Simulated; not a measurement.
GeSi: single-point calculation

GeSi (P6₃mc, 8 atoms in the cell), computed with DFT r2SCAN, scalar-relativistic, plane waves, PAW, no spin polarisation.

The structure derives from a Materials Project entry. It belongs to a series of runs on one base structure; here: the relaxed cell repeated 2 times.

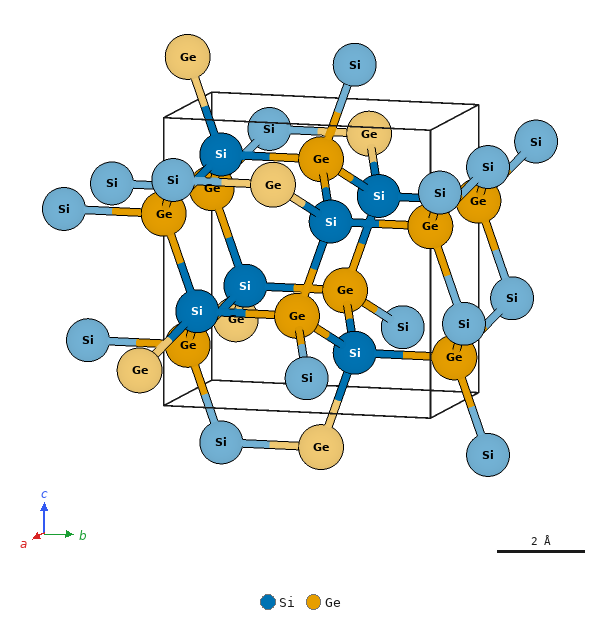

Fig. 1: The structure (ball-and-stick view of the cell of the calculation, seen slightly off an axis; neighbours outside the cell are drawn fainter). Near neighbours in the crystal (not all of them lie inside the picture): Si has 4 Ge at 2.40 to 2.41 Å; Ge has 4 Si at 2.40 to 2.41 Å.

**Input file**
```yaml
crystal:
  lattice:
    - [-3.904377643, 0.0, 0.0]
    - [0.0, 0.0, -6.4536796688]
    - [0.0, -6.7625804497, 0.0]
  atoms:
    - { symbol: Si, position: [0.0, 0.1255338482, 0.3333333333] }
    - { symbol: Si, position: [0.5, 0.1255338482, 0.8333333333] }
    - { symbol: Si, position: [0.5, 0.6255338482, 0.1666666667] }
    - { symbol: Si, position: [0.0, 0.6255338482, 0.6666666667] }
    - { symbol: Ge, position: [0.0, 0.4994671518, 0.3333333333] }
    - { symbol: Ge, position: [0.5, 0.4994671518, 0.8333333333] }
    - { symbol: Ge, position: [0.5, 0.9994671518, 0.1666666667] }
    - { symbol: Ge, position: [0.0, 0.9994671518, 0.6666666667] }
basis:
  ecutwfc: 500
kpoints:
  mp_grid: { grid: [8, 4, 4] }
hamiltonian:
  xc: r2scan
scf:
  occupations: { method: gaussian, width: 0.05 }
output:
  forces: true
  stress: true
  eigenvalues: true
```

Hardware: 2 threads of Intel Xeon (Granite Rapids), 32 GiB of memory available, shared host.

Command:
```bash
dft run input.yaml --threads 2 --pin off --max-ram 5120MiB --backend cpu --events-out ev --progress --plain --runs-dir out
```

**Output**
```
Engine: dft, x86_64-unknown-linux-gnu
Pseudopotentials: kind: paw
Pseudopotential: Si, paw, valence charge 4, recommended cutoff 500 eV (meta_gga), Si.paw
Pseudopotential: Ge, paw, valence charge 14, recommended cutoff 500 eV (meta_gga), Ge.paw
Functional definition: r2SCAN
  parameter k0 = 0.174
  parameter k1 = 0.065
  parameter a1 = 4.9479
  exchange = r2scan_x(k0 = k0, k1 = k1, a1 = a1)
  correlation = r2scan_c
Crystal: 8 atoms, lattice volume = 170.401 Å³
Basis set: ecut = 500 eV, 4345 PW (Γ), exchange–correlation on 120×192×200 points (64 copies of the dense FFT grid, shifted against one another)
Bands: 44, of which v1, the nominal top of the filled ones, is band 36 counted from 1 (35 counted from 0)
Symmetry: 8 space group operations
Space group: P63mc (ITA 186), of the structure as read, at distance tolerance 5.5e-5 Å
k-points: 45 of 128 (time reversal used)
Non-local potential: Si, projectors of the file, l = 0: 2, l = 1: 2, l = 2: 2
Non-local potential: Ge, projectors of the file, l = 0: 2, l = 1: 2, l = 2: 3, l = 3: 1
PAW form: soft (Blöchl's): semilocal exchange-correlation on the pseudo side does not see the compensation charge
PAW frozen core: Si, regenerated for the run's functional (the file was generated under x = pbe(κ = 0.804, μ = 0.2195149727645171), c = pbe(β = 0.06672455060314922))
PAW frozen core: Ge, regenerated for the run's functional (the file was generated under x = pbe(κ = 0.804, μ = 0.2195149727645171), c = pbe(β = 0.06672455060314922))
PAW one-centre angular grid: Si, 302 points (default); XC on 160 Gauss nodes
PAW one-centre angular grid: Ge, 590 points (default); XC on 160 Gauss nodes
Initial density: superposition of atomic densities (neutral atoms: chi_scale 0, normalization atom), corrected by the library's trained network
Initial wavefunctions: pseudopotential atomic-orbital guess
Functional: x = r2scan, c = r2scan; τ floored in thin density (d = 2e-4 eV/Å³)
SCF iter   1: F=—  HF=-19767.629628 eV  |F-HF|=—  |Δ(HF+E_count)|=         —  Δρ=5.70e-3  dr2=5.18e-2  dr2_τ=3.16e-2  ethr=1.77e-3  ⟨swp⟩=7.0  Hψ=8163  notcnv=0  defer=2
preconditioner: auto → Resta (q_TF=auto, 2.363 Å⁻¹)  ε∞=4.5  [insulator: Δε(μ)=0.647 eV  Ē_g=8.596 eV  σ=0.050 eV  W_gap=1.00  n_scr=38 (ndim 8)  ℏωp=16.1 eV  f_vac=0.013  D(μ)=0.00/eV (n_scr^D=0)  ε∞_Penn≈4.5]
SCF iter   2: F=—  HF=-19767.667908 eV  |F-HF|=—  |Δ(HF+E_count)|=   3.83e-2  Δρ=2.17e-3  dr2=7.49e-3  dr2_τ=8.82e-5  ethr=7.19e-5  ⟨swp⟩=2.0  Hψ=4178  notcnv=0  defer=143
SCF iter   3: F=—  HF=-19767.666345 eV  |F-HF|=—  |Δ(HF+E_count)|=   1.56e-3  Δρ=1.37e-3  dr2=2.55e-3  dr2_τ=2.04e-5  ethr=1.04e-5  ⟨swp⟩=2.0  Hψ=2737  notcnv=0  defer=98
automatic band count: iteration 3 solves 43 bands in place of 44: the levels show a gap, and the empty bands left out lie too high to hold charge; the band table lists the bands solved (type scf.n_extra_bands for more)
SCF iter   4: F=—  HF=-19767.666012 eV  |F-HF|=—  |Δ(HF+E_count)|=   3.33e-4  Δρ=2.09e-4  dr2=4.81e-5  dr2_τ=3.76e-7  ethr=3.54e-6  ⟨swp⟩=2.0  Hψ=2527  notcnv=0  defer=98
SCF iter   5: F=—  HF=-19767.665987 eV  |F-HF|=—  |Δ(HF+E_count)|=   2.57e-5  Δρ=4.40e-5  dr2=2.76e-6  dr2_τ=2.80e-8  ethr=6.68e-8  ⟨swp⟩=2.0  Hψ=3447  notcnv=0  defer=98
SCF iter   6: F=-19767.665986 eV  HF=-19767.665986 eV  |F-HF|=4.67e-8  |Δ(HF+E_count)|=   9.06e-7  Δρ=6.08e-6  dr2=8.12e-8  dr2_τ=5.45e-10  ethr=1.39e-10  ⟨swp⟩=8.0  Hψ=9705  notcnv=0
SCF 1 converged in 6 iterations: F = -19767.665986 eV  dr2 = 8.12e-8
  greatest PAW one-centre occupation: 0.998 electrons in one spin orbital (limit 2), on the Ge atom at site 7 (counted from 0), in its partial waves of l = 2
SCF converged after 6 iterations
Free energy (F): -19767.665986 eV
Harris-Foulkes:  -19767.665986 eV  (|F-HF|=4.67e-8)
Internal energy: -19767.665986 eV  (E = F + TS)
E sigma→0 (E₀):  -19767.665986 eV
Fermi energy:    7.901119 eV
--- Per-component energies (eV) ---
  E_band       = -645.739097
  E_kinetic    = 606.154399
  E_local      = -10611.311661  (includes V_loc(G=0)·N_el)
  E_nonlocal   = 1781.261474
  E_hartree    = 4671.140471
  E_xc         = -482.785463
  E_vxc        = -471.112378  (∫ρ·V_xc dr)
  E_paw        = -10216.052346  (= ΣΔE_a)
  E_vpaw       = -1316.029683  (= ΣTr[D̂ρ^β])
  E_aug_tail   = 0.000074  (compensation charges beyond the density's cutoff)
  E_vtau       = 23.024591  (kinetic-family band-sum trace: ∫τ·v_τ [+ j·A + Jᵃ·Aᵃ] dr)
  E_ewald      = -5511.424139
  E_core_change = -4.648795  (= ΣΔE_core)
  E_smearing   = -0.000000  (= −TS)
  E_closure    = 0.000000  (closes the sum)
  Σ components = -19767.665986   (vs F -19767.665986, Δ=0.00e0)
--- Forces (eV/Å), atoms counted from 1 ---
  atom   1  Si     0.00000000    -0.00220879     0.00129774
  atom   2  Si     0.00000000    -0.00220879     0.00129774
  atom   3  Si     0.00000000     0.00220879     0.00129774
  atom   4  Si     0.00000000     0.00220879     0.00129774
  atom   5  Ge    -0.00000000    -0.00195610    -0.00129603
  atom   6  Ge    -0.00000000    -0.00195610    -0.00129603
  atom   7  Ge     0.00000000     0.00195610    -0.00129603
  atom   8  Ge     0.00000000     0.00195610    -0.00129603
  max |Σ_I F_I| component: 6.80e-6 eV/Å
--- Stress (GPa, compression-positive) ---
        0.013977       0.000000       0.000000
        0.000000      -0.046119       0.000000
        0.000000       0.000000      -0.004373
  P = ⅓ Tr σ = -0.0122 GPa (-0.122 kbar)
--- Band table (eV; the first three rows and the last of 45) ---
  k-point 0: bands = ["-17.5805", "-17.5764", "-17.5764", "-17.5754", "-17.5726", "-17.5726", "-17.5701", "-17.5694", "-17.5694", "-17.5677", "-17.5635", "-17.5624", "-17.5448", "-17.5428", "-17.5427", "-17.5415", "-17.5387", "-17.5386", "-17.5384", "-17.5346", "-5.6136", "-3.4373", "-3.3605", "-1.8849", "-0.7749", "-0.1828", "0.9409", "2.6535", "4.2532", "4.4793", "5.9118", "5.9122", "5.9638", "7.2363", "7.5710", "7.5714", "8.2326", "8.3571", "9.5003", "9.8029", "9.8029", "9.9074", "10.5105"]
  k-point 1: bands = ["-17.5798", "-17.5766", "-17.5755", "-17.5749", "-17.5729", "-17.5717", "-17.5710", "-17.5688", "-17.5683", "-17.5682", "-17.5645", "-17.5633", "-17.5446", "-17.5431", "-17.5423", "-17.5412", "-17.5395", "-17.5391", "-17.5379", "-17.5353", "-5.4292", "-4.0666", "-3.1739", "-1.8832", "-0.7173", "-0.1140", "1.9788", "2.4586", "4.4232", "4.5477", "5.0574", "5.5456", "6.0444", "6.1319", "6.9271", "7.2261", "8.3933", "9.0723", "9.9136", "10.0655", "10.3185", "10.3223", "11.1408"]
  k-point 2: bands = ["-17.5780", "-17.5780", "-17.5741", "-17.5741", "-17.5729", "-17.5729", "-17.5698", "-17.5698", "-17.5668", "-17.5668", "-17.5657", "-17.5657", "-17.5438", "-17.5438", "-17.5411", "-17.5411", "-17.5402", "-17.5402", "-17.5366", "-17.5366", "-4.8895", "-4.8895", "-2.6320", "-2.6320", "-0.1135", "-0.1135", "2.9196", "2.9196", "3.8842", "3.8842", "4.9018", "4.9018", "6.0856", "6.0856", "6.6025", "6.6025", "8.7657", "8.7657", "10.3051", "10.3051", "10.8871", "10.8871", "11.0603"]
  k-point 44: bands = ["-17.5789", "-17.5789", "-17.5789", "-17.5789", "-17.5662", "-17.5662", "-17.5662", "-17.5662", "-17.5648", "-17.5648", "-17.5648", "-17.5648", "-17.5426", "-17.5426", "-17.5426", "-17.5426", "-17.5370", "-17.5370", "-17.5370", "-17.5370", "-2.7616", "-2.7616", "-2.7616", "-2.7616", "-0.3037", "-0.3037", "-0.3037", "-0.3037", "4.8627", "4.8627", "4.8627", "4.8627", "4.9381", "4.9381", "4.9381", "4.9381", "8.4995", "8.4995", "8.4995", "8.4995", "9.6831", "9.6831", "9.6831"]
```

**Summary**

| quantity | value |
| --- | --- |
| outcome | converged |
| space group (tolerance 0.01 Å) | P6₃mc (186) |
| electrons treated | 72 |
| free energy | −19767.6660 eV |
| Fermi energy | 7.901 eV |
| gap on the k-point mesh | 0.66 eV |
| pressure | −0.01 GPa |
| largest force (length of the vector) | 0.003 eV/Å |
| wall time | 14 s (CPU time 27 s) |
| peak memory | 0.84 GiB |
